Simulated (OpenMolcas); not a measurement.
# Multiconfigurational calculation, with input and output: Cr³⁺

- system: Cr³⁺, among 6 point charges of −2.2 e at 2.02 Å, tetragonal octahedron (D4h), axial distortion 1.15, whose field is part of the energies.
- method: state-averaged SS-CASPT2, IPEA shift 0.25, imaginary shift 0.1 hartree, closed shells 3s 3p correlated, active space 3 electrons in the shell 3d, basis ANO-RCC-VDZP, DKH2 scalar Hamiltonian, spin-orbit coupling by RASSI with atomic mean-field integrals (OpenMolcas)

**Input file**
```
&GATEWAY
Coord
1

Cr 0.0 0.0 0.0
Basis=ANO-RCC-VDZP
Group=XYZ
NoMove
AngMom=0.0 0.0 0.0
AMFI
XField
3 Angstrom 0
2.020000 0.000000 0.000000 -2.200000
0.000000 2.020000 0.000000 -2.200000
0.000000 0.000000 2.323000 -2.200000
&SEWARD
&RASSCF
FileOrb=start.orb
Symmetry=1
Spin=4
nActEl=3 0 0
Inactive=3 6
Ras2=5 0
CIRoot=10 10 1
SDav=10
CIMx=300
Iter=120 100
PrWF=0.3
OrbListing=Nothing
MaxOrb=0
>>> COPY $Project.JobIph JOB001
&RASSCF
FileOrb=start.orb
Symmetry=1
Spin=2
nActEl=3 0 0
Inactive=3 6
Ras2=5 0
CIRoot=40 40 1
SDav=40
CIMx=300
Iter=120 100
PrWF=0.3
OrbListing=Nothing
MaxOrb=0
>>> COPY $Project.JobIph JOB002
&RASSI
NrOfJobIphs=2 10 40
1 2 3 4 5 6 7 8 9 10
1 2 3 4 5 6 7 8 9 10 11 12 13 14 15 16 17 18 19 20 21 22 23 24 25 26 27
28 29 30 31 32 33 34 35 36 37 38 39 40
IphNames
JOB001
JOB002
EJob
SpinOrbit
DIPRint=1.0
SOCoupling=1000.0
Subsets=2
Property=9
'ANGMOM' 1 'ANGMOM' 2 'ANGMOM' 3 'MLTPL  1' 1 'MLTPL  1' 2 'MLTPL  1' 3
'AMFI' 1 'AMFI' 2 'AMFI' 3
SOProperty=3
'ANGMOM' 1 'ANGMOM' 2 'ANGMOM' 3
>>> COPY JOB001 $Project.JobIph
&CASPT2
Multistate=10 1 2 3 4 5 6 7 8 9 10
NoMult
Frozen=2 3
IPEA=0.25
Imaginary=0.1
MaxIter=60
WThr=0.0 0.3 0.05
PrWF=0.5
NoMix
>>> COPY JOB002 $Project.JobIph
&CASPT2
Multistate=40 1 2 3 4 5 6 7 8 9 10 11 12 13 14 15 16 17 18 19 20 21 22
23 24 25 26 27 28 29 30 31 32 33 34 35 36 37 38 39 40
NoMult
Frozen=2 3
IPEA=0.25
Imaginary=0.1
MaxIter=60
WThr=0.0 0.3 0.05
PrWF=0.5
NoMix
```

The file start.orb holds starting orbitals from an earlier step. A driver script formed the levels outside the program, from RASSI's spin-orbit matrix and the CASPT2 energies (for multi-state variants, the effective Hamiltonian), averaged over the components of each term or state. The log and the time are those of the CASPT2 step.

Command:
```bash
OMP_NUM_THREADS=1 MOLCAS_MEM=1689 MOLCAS_PROJECT=a pymolcas a.inp > a.log  # once for each step of the input, in one work folder
```

**The program's output (extracts)**
```
--- CASPT2 ---
Orbital specifications:
      -----------------------

      Symmetry species                           1   2
                                                ag  au
      Frozen orbitals                            2   3
      Inactive orbitals                          1   3
      Active orbitals                            5   0
      Secondary orbitals                         7  13
      Deleted orbitals                           0   0
      Number of basis functions                 15  19
Type of calculation                        SS-CASPT2
      Fock operator                              state-specific
      IPEA shift                                 0.25
      Real shift                                 0.00
      Imaginary shift                            0.10
      The input orbitals will be transformed to quasi-canonical
Reference energy:       -1057.7101951649
      E2 (Non-variational):      -0.2573300371
      Shift correction:          -0.0000827309
      E2 (Variational):          -0.2574127680
      Total energy:           -1057.9676079330
      Residual norm:              0.0000004669
      Reference weight:           0.95873
      Contributions to the CASPT2 correlation energy
      Active & Virtual Only:         -0.0168224148
      One Inactive Excited:          -0.1117680015
      Two Inactive Excited:          -0.1287396208
Reference energy:       -1057.6949340894
      E2 (Non-variational):      -0.2573683550
      Shift correction:          -0.0000848575
      E2 (Variational):          -0.2574532125
      Total energy:           -1057.9523873019
      Residual norm:              0.0000009303
      Reference weight:           0.95852
      Contributions to the CASPT2 correlation energy
      Active & Virtual Only:         -0.0165782389
      One Inactive Excited:          -0.1119613922
      Two Inactive Excited:          -0.1288287239
::    CASPT2 Root  1     Total energy:  -1057.96760793
::    CASPT2 Root  2     Total energy:  -1057.95238730
::    CASPT2 Root  3     Total energy:  -1057.95238729
::    CASPT2 Root  4     Total energy:  -1057.94249281
::    CASPT2 Root  5     Total energy:  -1057.93945318
::    CASPT2 Root  6     Total energy:  -1057.93089742
::    CASPT2 Root  7     Total energy:  -1057.93089742
::    CASPT2 Root  8     Total energy:  -1057.88567060
::    CASPT2 Root  9     Total energy:  -1057.86962251
::    CASPT2 Root 10     Total energy:  -1057.86962250
--- CASPT2 ---
Orbital specifications:
      -----------------------

      Symmetry species                           1   2
                                                ag  au
      Frozen orbitals                            2   3
      Inactive orbitals                          1   3
      Active orbitals                            5   0
      Secondary orbitals                         7  13
      Deleted orbitals                           0   0
      Number of basis functions                 15  19
Type of calculation                        SS-CASPT2
      Fock operator                              state-specific
      IPEA shift                                 0.25
      Real shift                                 0.00
      Imaginary shift                            0.10
      The input orbitals will be transformed to quasi-canonical
Reference energy:       -1057.6239399965
      E2 (Non-variational):      -0.2694199504
      Shift correction:          -0.0001111973
      E2 (Variational):          -0.2695311478
      Total energy:           -1057.8934711443
      Residual norm:              0.0000002155
      Reference weight:           0.95432
      Contributions to the CASPT2 correlation energy
      Active & Virtual Only:         -0.0217837241
      One Inactive Excited:          -0.1163888269
      Two Inactive Excited:          -0.1312473994
Reference energy:       -1057.6213000243
      E2 (Non-variational):      -0.2681908318
      Shift correction:          -0.0001041195
      E2 (Variational):          -0.2682949513
      Total energy:           -1057.8895949756
      Residual norm:              0.0000001516
      Reference weight:           0.95497
      Contributions to the CASPT2 correlation energy
      Active & Virtual Only:         -0.0212338022
      One Inactive Excited:          -0.1158818030
      Two Inactive Excited:          -0.1310752267
::    CASPT2 Root  1     Total energy:  -1057.89347114
::    CASPT2 Root  2     Total energy:  -1057.88959498
::    CASPT2 Root  3     Total energy:  -1057.88959497
::    CASPT2 Root  4     Total energy:  -1057.88914363
::    CASPT2 Root  5     Total energy:  -1057.88560525
::    CASPT2 Root  6     Total energy:  -1057.88118450
::    CASPT2 Root  7     Total energy:  -1057.87443858
::    CASPT2 Root  8     Total energy:  -1057.87443859
::    CASPT2 Root  9     Total energy:  -1057.87726626
::    CASPT2 Root 10     Total energy:  -1057.86930163
::    CASPT2 Root 11     Total energy:  -1057.86930164
::    CASPT2 Root 12     Total energy:  -1057.86669070
::    CASPT2 Root 13     Total energy:  -1057.86185220
::    CASPT2 Root 14     Total energy:  -1057.86125489
::    CASPT2 Root 15     Total energy:  -1057.85582855
::    CASPT2 Root 16     Total energy:  -1057.85582855
::    CASPT2 Root 17     Total energy:  -1057.85230813
::    CASPT2 Root 18     Total energy:  -1057.84725555
::    CASPT2 Root 19     Total energy:  -1057.84269111
::    CASPT2 Root 20     Total energy:  -1057.84269112
::    CASPT2 Root 21     Total energy:  -1057.84750705
::    CASPT2 Root 22     Total energy:  -1057.83740859
::    CASPT2 Root 23     Total energy:  -1057.83740859
::    CASPT2 Root 24     Total energy:  -1057.82442455
::    CASPT2 Root 25     Total energy:  -1057.82196641
::    CASPT2 Root 26     Total energy:  -1057.81858803
::    CASPT2 Root 27     Total energy:  -1057.81858803
::    CASPT2 Root 28     Total energy:  -1057.80465470
::    CASPT2 Root 29     Total energy:  -1057.79131624
::    CASPT2 Root 30     Total energy:  -1057.78717621
```

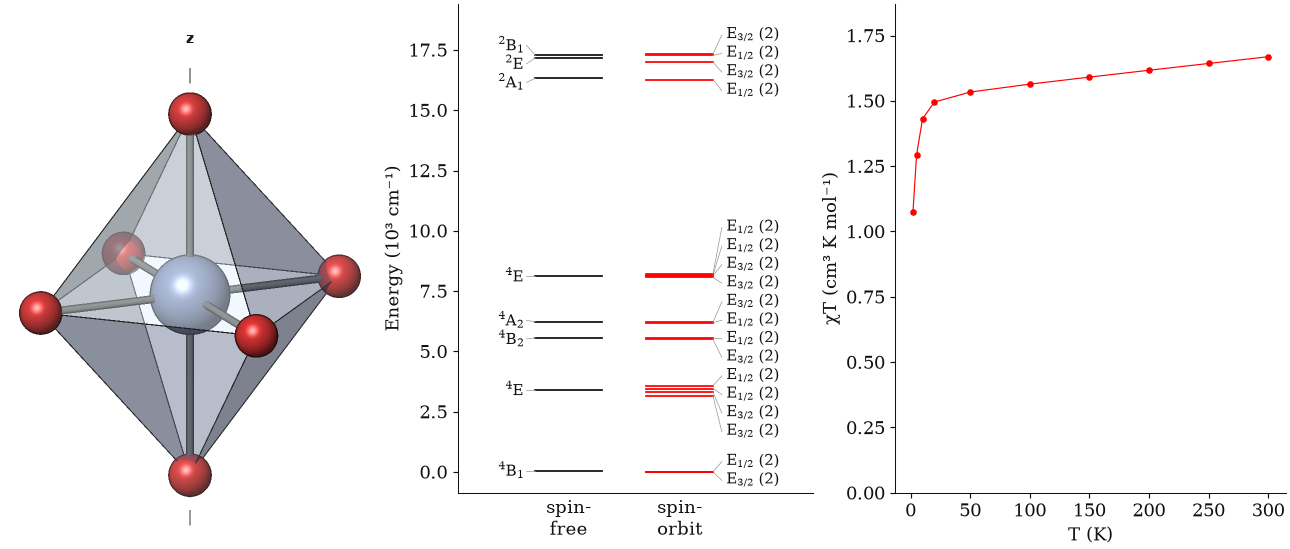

Figure 1. Cr³⁺ (3d³) among 6 point charges of −2.2 e at 2.02 Å, arranged as: tetragonal octahedron (D4h), axial distortion 1.15, with its levels and susceptibility. Labels give the representation in O, Td, D4 or D3 as the site allows (double group for half-integer spin) where it could be assigned and, in brackets, the degeneracy; spin-free states, where drawn, share the zero of the spin-orbit levels. Powder susceptibility by Van Vleck's formula. The ground level is E₃/₂, a Kramers doublet, 100 % from states of spin multiplicity 4. Its principal g values are 1.85, 3.54 and 3.54, easy-plane. The next level lies at 8.9 cm⁻¹ (E₁/₂). The lowest spin-free state is ⁴B₁, from the free-ion F term; of the same spin there follow at 3,340 cm⁻¹ (⁴E), 5,510 cm⁻¹ (⁴B₂) and 6,180 cm⁻¹ (⁴A₂) above it. χT is 1.08 cm³ K mol⁻¹ at 2 K and 1.67 at 300 K, an effective moment of 3.65 μB.

**Key numbers**

- outcome: converged
- energy of the lowest spin-free term: −1057.96761 hartree
- energy of the lowest spin-orbit level: −1057.96784 hartree
- CASPT2 correlation energy: −0.2574 hartree
- largest spread among components of a term: 0.0 cm⁻¹
- lowest reference weight: 0.948
- hardware: 1 thread of Arm Neoverse V1, 24 GiB of memory available, shared host
- wall time: 3.5 s

**Remarks**

To bear in mind: point charges lack covalency, field too small at true ligand charges.
